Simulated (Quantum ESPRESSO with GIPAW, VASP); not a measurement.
# Do plane-wave codes agree on the shieldings of SiO2 (Stishovite)?

The same structure and functional (PBE) go through two programs with their own PAW files. All values are calculated, scalar-relativistic and without spin-orbit coupling, include the cores, and leave out the macroscopic shape term.

Space group P4_2/mnm (No. 136); atoms are numbered in the order of the file.

```
Si O
1.0
     4.17730    0.00000    0.00000
     0.00000    4.17730    0.00000
     0.00000    0.00000    2.66520
Si O
2 4
Direct
  0.50000 0.50000 0.50000
  0.00000 0.00000 0.00000
  0.80590 0.19410 0.50000
  0.69410 0.69410 0.00000
  0.19410 0.80590 0.50000
  0.30590 0.30590 0.00000
```

- VASP 6.6.1: LCHIMAG, datasets Si and O (PBE 64), 560 eV, mesh 5×5×7
- gipaw.x (a patched development version of Quantum ESPRESSO): pslibrary recipes Si n and O n, 70 Ry, mesh 4×4×6

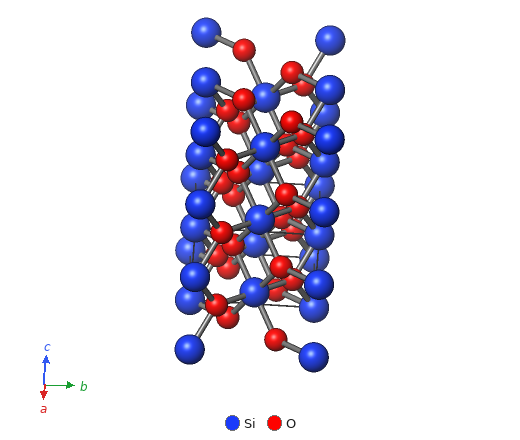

The structure (silicon blue, oxygen red). 2×1×3 cells are drawn. Some periodic images of atoms are drawn too.

Q: What shieldings come out, and where do the programs part?

```csv
site,like atoms,σ VASP (ppm),σ gipaw.x (ppm),span VASP,span gipaw.x
Si1,2,507.9,507.0,21.7,21.2
O3,4,134.1,137.3,66.2,65.0
```

VASP and gipaw.x, which both use linear response, differ by -3.2 ppm on O3 and by +0.9 ppm on Si1, the extremes here. VASP's shape term for a sphere would add 11.7 ppm to every site.

Measured cost of this study's runs, whether or not they are used above (PBE, SiO2, 6 atoms), on shared hosts:

| program | run | k-mesh | cutoff | hardware | wall time |
| --- | --- | --- | --- | --- | --- |
| Quantum ESPRESSO's pw.x | SCF | 4×4×6 | 70 Ry | 4 MPI ranks of Arm Neoverse V2 | 63 s |
| Quantum ESPRESSO's gipaw.x | NMR shieldings | 4×4×6 | 70 Ry | 4 MPI ranks of Arm Neoverse V2 | 6.2 min |
| VASP | NMR shieldings and field gradients | 5×5×7 | 560 eV | 2 MPI ranks of Intel Xeon 6975P-C (Granite Rapids) | not given |

Each time is that of one step. Some steps read the files of earlier runs, which need not all be listed here.

[Logs are printed without paths, hosts, clocks, repeated set-up lines and the standing remarks that a program may print on its own settings, such as how far it seeks lower states.]

[Hosts, paths, dates, database ids (printed as entryN), source tags and the programs' standing remarks are cut or masked in the printed files.]

[This study's Quantum ESPRESSO runs used a patched development version (8.0dev).]
